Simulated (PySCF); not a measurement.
# C₄H₅FO: NMR shifts and spin-spin couplings in gas and solvents

Aim: compute the NMR shifts and spin-spin couplings of C₄H₅FO (`O=C(F)C1CC1`), and see what a dielectric continuum does where one was used.

The runs use PySCF 2.14.0, with density-fitted response routines of our own; the level of theory stands in each step. All values are computed, except where a source is named. Atoms count from 0, in the outputs and in this text.

**Measured values to compare with.**

From Pretsch, Buehlmann, Badertscher, Structure Determination of Organic Compounds, 4th ed. (2009), for a solution: 1H shift of H6 against TMS 1.66 ppm.

The results are compared with them further down.

## 1. The molecule as given

11 atoms, charge 0, multiplicity 1; geometry from: GFN2-xTB. The atoms were then displaced at random by about 0.01 Å, so the start is not that level's minimum.

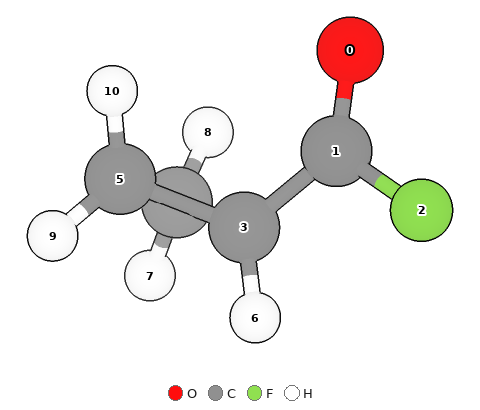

As it starts; oxygen red, carbon grey, fluorine green, hydrogen white, atoms numbered; sticks join atoms by distance.

## 2. Relaxing the molecule at PBE0-D3(BJ)/def2-TZVP

Job settings and geometry (Å):

```
{"job": {"xc": "PBE0", "basis": "def2-TZVP", "d3": "d3bj", "grid": 2, "shake": 0.01, "kind": "geom"}, "charge": 0, "multiplicity": 1}
O      2.002900    -0.353740    -0.908310
C      1.517410    -0.037080     0.133990
F      2.348170     0.200870     1.181710
C      0.162650     0.140780     0.537920
C     -0.901850    -0.763140    -0.130890
C     -0.838060     0.678890    -0.500710
H     -0.000500     0.416380     1.576670
H     -1.697200    -1.099140     0.491460
H     -0.526490    -1.478880    -0.804330
H     -1.604150     1.345800    -0.141390
H     -0.424750     0.923430    -1.451790
```

On the command line:

```sh
$ OMP_NUM_THREADS=2 python probes_run.py task.json out
```

The driver reads the jobs from task.json and runs them one after another.

What it wrote:

```text
step   0  E = -330.26429143  max force = 0.045006
step   1  E = -330.26557983  max force = 0.011251
step   2  E = -330.26675167  max force = 0.007650
step   3  E = -330.26730624  max force = 0.008135
step   4  E = -330.26782675  max force = 0.001908
step   5  E = -330.26789745  max force = 0.001075
step   6  E = -330.26792820  max force = 0.000643
step   7  E = -330.26795198  max force = 0.000707
step   8  E = -330.26796757  max force = 0.000762
step   9  E = -330.26798314  max force = 0.000538
step  10  E = -330.26798808  max force = 0.000258
optimisation converged
```

It took 3.8 min on 2 threads of Intel Xeon at 2.70GHz, shared host; peak memory 1.1 GiB.

Along the way:

```
step  energy from step 0 (eV)  largest force component (eV/Å)
   0                   0.0000                          2.3143
   1                  -0.0351                          0.5785
   2                  -0.0669                          0.3934
   3                  -0.0820                          0.4183
   4                  -0.0962                          0.0981
   5                  -0.0981                          0.0553
   6                  -0.0990                          0.0331
   7                  -0.0996                          0.0364
   8                  -0.1000                          0.0392
   9                  -0.1005                          0.0277
  10                  -0.1006                          0.0133
```

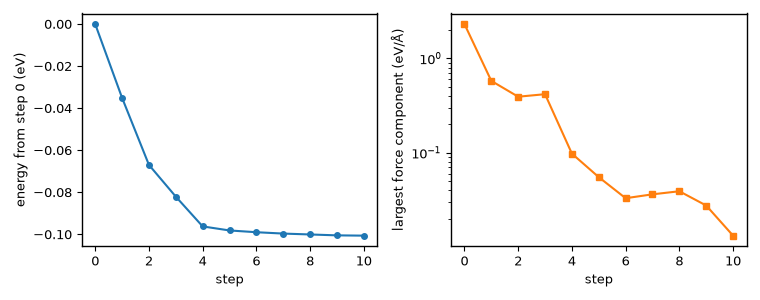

Energy and force, step by step.

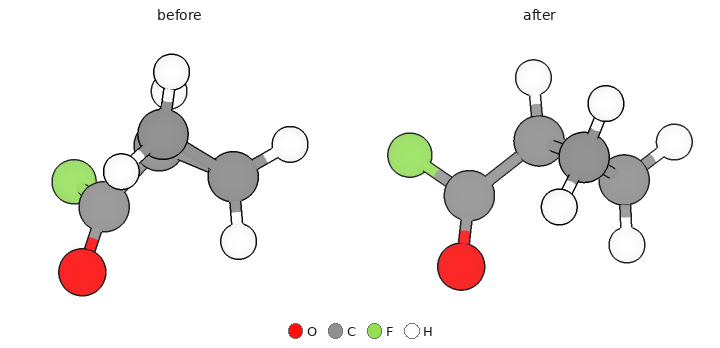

The geometry before (left) and after (right).

Distances of close pairs at the start and the end, largest changes first:

```
  bond  before (Å)  after (Å)  change (Å)
 C1–C3       1.425      1.466      +0.041
 C3–C4       1.548      1.512      -0.036
 C4–H8       1.052      1.082      +0.030
 C3–C5       1.539      1.512      -0.028
 C4–H7       1.064      1.082      +0.018
C5–H10       1.065      1.082      +0.017
 C4–C5       1.490      1.478      -0.012
 C1–F2       1.358      1.349      -0.009
```

The final coordinates are the input of the step that follows.

```
                         at the end point                value
  point group (found at 0.08 Å tolerance)                   Cs
rotational constants (GHz, main isotopes)  7.625, 2.698, 2.354
                        dipole moment (D)                 3.36
```

## 3. Nuclear shieldings: PBE0/pcSseg-2

Job settings and geometry (Å):

```
{"job": {"kind": "nmr", "xc": "PBE0", "basis": "pcSseg-2"}, "charge": 0, "multiplicity": 1}
O      1.905760    -0.070927    -1.058633
C      1.439816     0.502746    -0.134031
F      2.180306     1.392711     0.557660
C      0.086980     0.389335     0.419852
C     -0.565973    -0.972441     0.343564
C     -1.025831     0.100893    -0.561878
H     -0.126440     1.014339     1.275042
H     -1.186249    -1.249478     1.185577
H      0.036631    -1.765671    -0.078812
H     -1.974325     0.583588    -0.367500
H     -0.731283     0.041787    -1.601523
```

Level: GIAO PBE0/pcSseg-2 NMR shielding, non-relativistic, gas phase.

What it wrote:

```text
coarse grid: 9616 points
cycle   1  E = -330.1176794809  dE =  1.070e+00  |g| = 8.940e-01  |ddm| = 2.307e+00
cycle   2  E = -329.7227415613  dE =  3.949e-01  |g| = 1.729e+00  |ddm| = 1.268e+00
cycle   3  E = -330.2521857486  dE = -5.294e-01  |g| = 2.429e-01  |ddm| = 9.376e-01
cycle   4  E = -330.2619995379  dE = -9.814e-03  |g| = 7.740e-02  |ddm| = 1.760e-01
cycle   5  E = -330.2628058270  dE = -8.063e-04  |g| = 1.962e-02  |ddm| = 3.870e-02
cycle   6  E = -330.2628860289  dE = -8.020e-05  |g| = 5.904e-03  |ddm| = 1.779e-02
cycle   7  E = -330.2628926283  dE = -6.599e-06  |g| = 1.295e-03  |ddm| = 3.855e-03
final grid: 94504 points
cycle   8  E = -330.2604692653  dE = -8.029e-05  |g| = 1.136e-02  |ddm| = 4.907e-02
cycle   9  E = -330.2604161400  dE =  5.313e-05  |g| = 2.035e-02  |ddm| = 1.579e-02
cycle  10  E = -330.2604945631  dE = -7.842e-05  |g| = 2.370e-03  |ddm| = 1.040e-02
cycle  11  E = -330.2604956511  dE = -1.088e-06  |g| = 3.798e-04  |ddm| = 1.485e-03
cycle  12  E = -330.2604956698  dE = -1.874e-08  |g| = 1.932e-04  |ddm| = 3.594e-04
cycle  13  E = -330.2604956751  dE = -5.319e-09  |g| = 3.467e-05  |ddm| = 1.045e-04
cycle  14  E = -330.2604956754  dE = -2.146e-10  |g| = 9.678e-06  |ddm| = 2.746e-05
converged SCF energy = -330.2604956754

GIAO shielding tensors (ppm)
atom      isotropic    diamagn.    paramagn.     s11        s22        s33       span
  0 O      -65.522     395.809    -461.332   -328.383   -153.920    285.736    614.119
  1 C        6.575     251.761    -245.186   -112.485     42.590     89.620    202.105
  2 F      120.500     469.184    -348.684   -117.718    194.744    284.473    402.191
  3 C      173.154     251.400     -78.247    138.613    152.488    228.360     89.747
  4 C      171.801     251.022     -79.221    142.739    173.337    199.327     56.587
  5 C      171.878     251.063     -79.186    142.905    173.368    199.360     56.455
  6 H       30.016      31.435      -1.420     23.270     27.994     38.783     15.513
  7 H       30.558      30.293       0.265     25.104     26.069     40.500     15.396
  8 H       30.368      31.629      -1.262     25.016     27.415     38.672     13.655
  9 H       30.541      30.289       0.253     25.105     26.050     40.469     15.364
 10 H       30.365      31.659      -1.293     24.991     27.425     38.679     13.688
```

Wall time 47 s (2 threads of Intel Xeon at 2.70GHz, shared host); peak memory 2 GiB.

The references, computed at this level on geometries of the same kind, shield at (ppm): 1H TMS 31.52, 13C TMS 186.0, 19F CFCl3 174.3, 17O H2O 329.5. Their shielding less the atom's gives the shift. The references are single molecules in the gas phase, so shifts against H2O, NH3, PH3, H3PO4 or CFCl3 are not on the usual liquid scales and can be off by tens of ppm. Atoms listed in one row are averaged.

```
  atoms                               environment  σ (ppm)  δ (ppm)  measured
     C1                           carbonyl carbon      6.6    179.5         –
 C4, C5                three-membered-ring carbon    171.8     14.2         –
     C3                three-membered-ring carbon    173.2     12.9         –
     H6  hydrogen on a three-membered-ring carbon    30.02     1.51      1.66
H8, H10  hydrogen on a three-membered-ring carbon    30.37     1.16         –
 H7, H9  hydrogen on a three-membered-ring carbon    30.55     0.97         –
     O0                           carbonyl oxygen    -65.5    395.1         –
     F2                      fluorine bonded to C    120.5     53.8         –
```

Measured values: solution, not stated per compound (mostly CDCl3 or CCl4); Pretsch, Buehlmann, Badertscher, Structure Determination of Organic Compounds, 4th ed. (2009), against TMS.

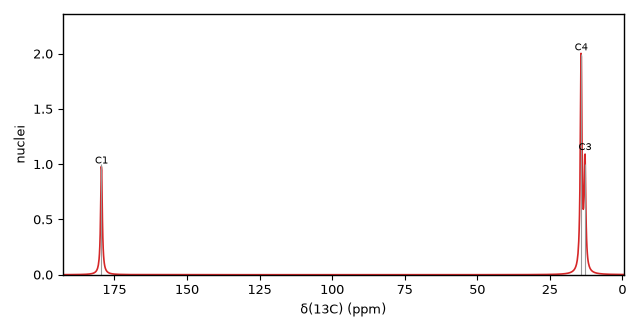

13C lines at the computed shifts, without couplings. Lines are broadened to a width of 0.67 ppm (Lorentzian).

Charges from the same density, by scheme (e):

```
 atoms  Mulliken    IAO  Hirshfeld  ESP fit
    O0     -0.36  -0.42      -0.23    -0.44
    C1      0.50   0.63       0.23     0.69
    F2     -0.24  -0.29      -0.09    -0.26
    C3     -0.16  -0.22      -0.06    -0.26
C4, C5     -0.09  -0.28      -0.08    -0.28
```

IAO charges:

```
atom  value (e)
  O0      -0.42
  C1       0.63
  F2      -0.29
  C3      -0.22
  C4      -0.28
  C5      -0.28
  H6       0.18
  H7       0.17
  H8       0.17
  H9       0.17
 H10       0.17
```

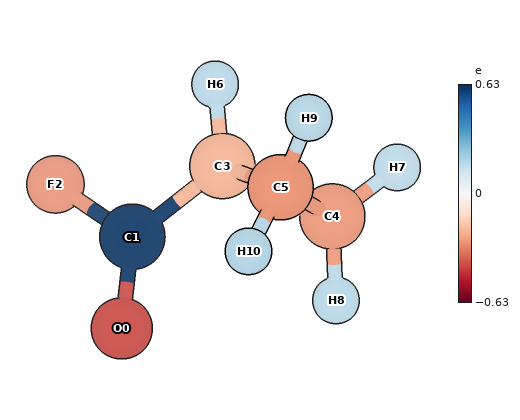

IAO charges, as colours on the atoms.

Mayer bond orders: O0–C1 2.03, C1–F2 0.95, C1–C3 1.08, C3–C4 0.94, C4–C5 0.96, C5–C3 0.94.

Ring of atoms C3, C4, C5: NICS(0) -46.2, NICS(1) -9.0, NICS(1)zz -25.5 ppm (means of both faces).

In rings of three or four atoms NICS is ruled by the nearby σ bonds, so it says little on aromaticity.

## 4. NMR shieldings: KT3/pcSseg-2

Settings changed since step 3:

```diff
@@ -1,2 +1,2 @@
-{"job": {"kind": "nmr", "xc": "PBE0", "basis": "pcSseg-2"}, "charge": 0, "multiplicity": 1}
+{"job": {"kind": "nmr", "xc": "KT3", "basis": "pcSseg-2", "pop": false}, "charge": 0, "multiplicity": 1}
 O      1.905760    -0.070927    -1.058633
```

Method: GIAO KT3/pcSseg-2 NMR shielding, non-relativistic, gas phase.

What it wrote:

```text
coarse grid: 9616 points
cycle   1  E = -335.1014417035  dE =  9.531e-01  |g| = 1.074e+00  |ddm| = 2.367e+00
cycle   2  E = -334.1079338045  dE =  9.935e-01  |g| = 2.437e+00  |ddm| = 2.548e+00
cycle   3  E = -335.2540796991  dE = -1.146e+00  |g| = 5.320e-01  |ddm| = 2.186e+00
cycle   4  E = -335.3069766241  dE = -5.290e-02  |g| = 1.541e-01  |ddm| = 4.551e-01
cycle   5  E = -335.3099112283  dE = -2.935e-03  |g| = 5.905e-02  |ddm| = 1.039e-01
cycle   6  E = -335.3106645424  dE = -7.533e-04  |g| = 1.579e-02  |ddm| = 5.834e-02
cycle   7  E = -335.3107137632  dE = -4.922e-05  |g| = 4.420e-03  |ddm| = 1.276e-02
cycle   8  E = -335.3107180097  dE = -4.247e-06  |g| = 1.268e-03  |ddm| = 5.121e-03
final grid: 94504 points
cycle   9  E = -335.3187960173  dE = -3.872e-04  |g| = 2.462e-02  |ddm| = 1.726e-01
cycle  10  E = -335.3183073663  dE =  4.887e-04  |g| = 5.845e-02  |ddm| = 4.480e-02
cycle  11  E = -335.3188767202  dE = -5.694e-04  |g| = 7.465e-03  |ddm| = 3.515e-02
cycle  12  E = -335.3188871434  dE = -1.042e-05  |g| = 1.387e-03  |ddm| = 4.370e-03
cycle  13  E = -335.3188874376  dE = -2.942e-07  |g| = 4.104e-04  |ddm| = 1.251e-03
cycle  14  E = -335.3188874765  dE = -3.892e-08  |g| = 1.138e-04  |ddm| = 5.356e-04
cycle  15  E = -335.3188874795  dE = -2.945e-09  |g| = 2.771e-05  |ddm| = 1.161e-04
cycle  16  E = -335.3188874796  dE = -1.729e-10  |g| = 5.348e-06  |ddm| = 2.757e-05
converged SCF energy = -335.3188874796

GIAO shielding tensors (ppm)
atom      isotropic    diamagn.    paramagn.     s11        s22        s33       span
  0 O      -35.197     396.639    -431.836   -272.907   -107.189    274.506    547.413
  1 C       14.784     252.095    -237.311    -90.078     41.267     93.164    183.242
  2 F      112.566     470.640    -358.074   -118.772    184.495    271.976    390.747
  3 C      171.691     252.523     -80.832    138.705    150.222    226.145     87.440
  4 C      169.234     251.393     -82.159    141.305    169.496    196.900     55.594
  5 C      169.318     251.443     -82.125    141.478    169.526    196.949     55.472
  6 H       30.118      31.184      -1.066     23.497     28.281     38.576     15.078
  7 H       30.647      30.135       0.512     25.377     26.423     40.141     14.764
  8 H       30.491      32.134      -1.643     25.366     27.780     38.327     12.961
  9 H       30.632      30.129       0.503     25.378     26.406     40.112     14.735
 10 H       30.489      32.172      -1.683     25.342     27.791     38.335     12.993
```

It took 48 s on 2 threads of Intel Xeon at 2.70GHz, shared host; peak memory 1.7 GiB.

In short: δ C1 168.5, C4 14.0, C3 11.5, O0 360.5, H6 1.51, H8 1.14 ppm (means over like atoms).

## 5. NMR shieldings: wB97X-D/pcSseg-2

Settings changed since step 4:

```diff
@@ -1,2 +1,2 @@
-{"job": {"kind": "nmr", "xc": "KT3", "basis": "pcSseg-2", "pop": false}, "charge": 0, "multiplicity": 1}
+{"job": {"kind": "nmr", "xc": "wB97X-D", "basis": "pcSseg-2", "pop": false}, "charge": 0, "multiplicity": 1}
 O      1.905760    -0.070927    -1.058633
```

With the program's defaults for keys left out, this is: GIAO wB97X-D/pcSseg-2 NMR shielding, non-relativistic, gas phase.

What it wrote:

```text
coarse grid: 9616 points
cycle   1  E = -330.3480471615  dE =  1.269e+00  |g| = 9.623e-01  |ddm| = 2.282e+00
cycle   2  E = -330.1817358328  dE =  1.663e-01  |g| = 1.422e+00  |ddm| = 1.083e+00
cycle   3  E = -330.5156088788  dE = -3.339e-01  |g| = 1.316e-01  |ddm| = 6.576e-01
cycle   4  E = -330.5178159889  dE = -2.207e-03  |g| = 6.841e-02  |ddm| = 8.843e-02
cycle   5  E = -330.5184954006  dE = -6.794e-04  |g| = 1.040e-02  |ddm| = 3.147e-02
cycle   6  E = -330.5185203404  dE = -2.494e-05  |g| = 4.279e-03  |ddm| = 1.131e-02
cycle   7  E = -330.5185252789  dE = -4.938e-06  |g| = 1.014e-03  |ddm| = 3.507e-03
final grid: 94504 points
cycle   8  E = -330.5153153652  dE = -2.831e-04  |g| = 1.036e-02  |ddm| = 5.396e-02
cycle   9  E = -330.5153142396  dE =  1.126e-06  |g| = 1.149e-02  |ddm| = 1.198e-02
cycle  10  E = -330.5153345158  dE = -2.028e-05  |g| = 1.285e-03  |ddm| = 5.687e-03
cycle  11  E = -330.5153346610  dE = -1.452e-07  |g| = 8.735e-04  |ddm| = 1.430e-03
cycle  12  E = -330.5153348104  dE = -1.495e-07  |g| = 2.085e-04  |ddm| = 4.655e-04
cycle  13  E = -330.5153348178  dE = -7.311e-09  |g| = 4.448e-05  |ddm| = 1.314e-04
cycle  14  E = -330.5153348186  dE = -8.416e-10  |g| = 9.219e-06  |ddm| = 8.889e-05
converged SCF energy = -330.5153348186

GIAO shielding tensors (ppm)
atom      isotropic    diamagn.    paramagn.     s11        s22        s33       span
  0 O      -68.688     395.266    -463.954   -334.328   -159.196    287.460    621.789
  1 C        5.547     251.861    -246.313   -115.163     42.366     89.439    204.602
  2 F      126.070     468.814    -342.745   -110.707    198.620    290.296    401.003
  3 C      172.831     249.926     -77.095    138.683    151.479    228.333     89.650
  4 C      172.023     250.593     -78.570    143.152    173.467    199.450     56.298
  5 C      172.083     250.634     -78.551    143.298    173.504    199.447     56.149
  6 H       30.151      31.447      -1.296     23.460     28.120     38.875     15.416
  7 H       30.663      30.307       0.357     25.233     26.170     40.586     15.353
  8 H       30.463      31.526      -1.064     25.115     27.499     38.775     13.660
  9 H       30.647      30.304       0.343     25.237     26.150     40.554     15.317
 10 H       30.459      31.555      -1.096     25.089     27.508     38.781     13.692
```

It took 51 s on 2 threads of Intel Xeon at 2.70GHz, shared host; peak memory 2 GiB.

In short: δ C1 180.7, C4 14.2, C3 13.5, O0 396.9, H6 1.48, H8 1.17 ppm (means over like atoms).

## 6. Shielding tensors: B97-2/pcSseg-2

Settings changed since step 5:

```diff
@@ -1,2 +1,2 @@
-{"job": {"kind": "nmr", "xc": "wB97X-D", "basis": "pcSseg-2", "pop": false}, "charge": 0, "multiplicity": 1}
+{"job": {"kind": "nmr", "xc": "B97-2", "basis": "pcSseg-2", "pop": false}, "charge": 0, "multiplicity": 1}
 O      1.905760    -0.070927    -1.058633
```

Level: GIAO B97-2/pcSseg-2 NMR shielding, non-relativistic, gas phase.

What it wrote:

```text
coarse grid: 9616 points
cycle   1  E = -330.3562945233  dE =  1.043e+00  |g| = 9.314e-01  |ddm| = 2.311e+00
cycle   2  E = -329.9009109934  dE =  4.554e-01  |g| = 1.824e+00  |ddm| = 1.358e+00
cycle   3  E = -330.4986320409  dE = -5.977e-01  |g| = 2.752e-01  |ddm| = 1.030e+00
cycle   4  E = -330.5114974490  dE = -1.287e-02  |g| = 8.499e-02  |ddm| = 2.024e-01
cycle   5  E = -330.5124574940  dE = -9.600e-04  |g| = 2.269e-02  |ddm| = 4.474e-02
cycle   6  E = -330.5125659530  dE = -1.085e-04  |g| = 6.625e-03  |ddm| = 2.052e-02
cycle   7  E = -330.5125743212  dE = -8.368e-06  |g| = 1.509e-03  |ddm| = 4.453e-03
final grid: 94504 points
cycle   8  E = -330.5089904336  dE = -1.067e-04  |g| = 8.360e-03  |ddm| = 5.955e-02
cycle   9  E = -330.5089618793  dE =  2.855e-05  |g| = 1.529e-02  |ddm| = 1.100e-02
cycle  10  E = -330.5090015286  dE = -3.965e-05  |g| = 1.746e-03  |ddm| = 7.955e-03
cycle  11  E = -330.5090020697  dE = -5.412e-07  |g| = 3.911e-04  |ddm| = 1.006e-03
cycle  12  E = -330.5090020924  dE = -2.263e-08  |g| = 1.460e-04  |ddm| = 2.508e-04
cycle  13  E = -330.5090020968  dE = -4.392e-09  |g| = 2.278e-05  |ddm| = 1.097e-04
cycle  14  E = -330.5090020969  dE = -1.039e-10  |g| = 6.698e-06  |ddm| = 2.173e-05
converged SCF energy = -330.5090020969

GIAO shielding tensors (ppm)
atom      isotropic    diamagn.    paramagn.     s11        s22        s33       span
  0 O      -56.352     396.144    -452.495   -312.730   -141.304    284.979    597.709
  1 C        8.943     252.387    -243.445   -107.294     42.826     91.296    198.590
  2 F      125.009     469.589    -344.580   -109.745    199.224    285.549    395.294
  3 C      172.556     251.838     -79.282    138.452    151.794    227.422     88.969
  4 C      171.043     251.547     -80.504    142.433    172.210    198.487     56.055
  5 C      171.119     251.593     -80.474    142.596    172.241    198.521     55.925
  6 H       30.147      31.559      -1.413     23.444     28.184     38.812     15.367
  7 H       30.667      30.360       0.307     25.273     26.268     40.459     15.186
  8 H       30.470      31.868      -1.399     25.169     27.598     38.642     13.473
  9 H       30.651      30.357       0.294     25.275     26.249     40.429     15.154
 10 H       30.467      31.900      -1.433     25.144     27.609     38.649     13.505
```

It took 43 s on 2 threads of Intel Xeon at 2.70GHz, shared host; peak memory 2 GiB.

Key values: δ C1 176.4, C4 14.3, C3 12.8, O0 384.0, H6 1.49, H8 1.17 ppm (means over like atoms).

## 7. NMR shieldings: WP04/pcSseg-2 in chloroform

Settings changed since step 6:

```diff
@@ -1,2 +1,2 @@
-{"job": {"kind": "nmr", "xc": "B97-2", "basis": "pcSseg-2", "pop": false}, "charge": 0, "multiplicity": 1}
+{"job": {"kind": "nmr", "xc": "WP04", "basis": "pcSseg-2", "pop": false, "solvent": "chloroform"}, "charge": 0, "multiplicity": 1}
 O      1.905760    -0.070927    -1.058633
```

Level: GIAO WP04/pcSseg-2 NMR shielding, non-relativistic, IEF-PCM chloroform.

What it wrote:

```text
coarse grid: 9616 points
cycle   1  E = -337.3456193731  dE =  1.006e+00  |g| = 1.285e+00  |ddm| = 2.263e+00
cycle   2  E = -336.5478765180  dE =  7.977e-01  |g| = 2.411e+00  |ddm| = 1.795e+00
cycle   3  E = -337.5815342538  dE = -1.034e+00  |g| = 4.442e-01  |ddm| = 1.394e+00
cycle   4  E = -337.6160880851  dE = -3.455e-02  |g| = 1.461e-01  |ddm| = 2.949e-01
cycle   5  E = -337.6188800195  dE = -2.792e-03  |g| = 4.508e-02  |ddm| = 7.546e-02
cycle   6  E = -337.6192792258  dE = -3.992e-04  |g| = 1.097e-02  |ddm| = 3.634e-02
cycle   7  E = -337.6193003558  dE = -2.113e-05  |g| = 3.574e-03  |ddm| = 7.587e-03
cycle   8  E = -337.6193030196  dE = -2.664e-06  |g| = 6.012e-04  |ddm| = 2.604e-03
final grid: 94504 points
cycle   9  E = -337.6199628330  dE = -1.561e-04  |g| = 9.407e-03  |ddm| = 7.270e-02
cycle  10  E = -337.6199279665  dE =  3.487e-05  |g| = 1.637e-02  |ddm| = 1.370e-02
cycle  11  E = -337.6199806354  dE = -5.267e-05  |g| = 2.651e-03  |ddm| = 8.575e-03
cycle  12  E = -337.6199817880  dE = -1.153e-06  |g| = 8.722e-04  |ddm| = 1.694e-03
cycle  13  E = -337.6199819050  dE = -1.170e-07  |g| = 3.395e-04  |ddm| = 5.645e-04
cycle  14  E = -337.6199819219  dE = -1.693e-08  |g| = 6.477e-05  |ddm| = 1.869e-04
cycle  15  E = -337.6199819226  dE = -7.439e-10  |g| = 1.938e-05  |ddm| = 4.583e-05
converged SCF energy = -337.6199819226

GIAO shielding tensors (ppm)
atom      isotropic    diamagn.    paramagn.     s11        s22        s33       span
  0 O      -53.994     396.053    -450.046   -303.449   -131.861    273.330    576.779
  1 C       -9.028     253.407    -262.435   -131.755     26.663     78.007    209.762
  2 F      131.515     472.777    -341.263   -103.180    204.826    292.897    396.077
  3 C      157.296     249.643     -92.347    119.049    138.056    214.782     95.732
  4 C      156.327     250.196     -93.868    126.077    159.965    182.939     56.862
  5 C      156.416     250.246     -93.830    126.273    159.983    182.991     56.718
  6 H       30.060      31.150      -1.090     23.719     28.370     38.091     14.373
  7 H       30.533      30.256       0.276     25.513     26.490     39.595     14.082
  8 H       30.493      32.026      -1.533     25.550     27.992     37.936     12.386
  9 H       30.517      30.253       0.264     25.513     26.472     39.566     14.053
 10 H       30.495      32.060      -1.565     25.528     28.008     37.948     12.419
```

Run time: 47 s. Hardware: 2 threads of Intel Xeon at 2.70GHz, shared host; peak memory 2 GiB.

This run: δ C1 184.1, C4 18.7, C3 17.8, O0 377.4, H6 1.81, H8 1.38 ppm (means over like atoms).

(Part 1 of 3 ends here.)
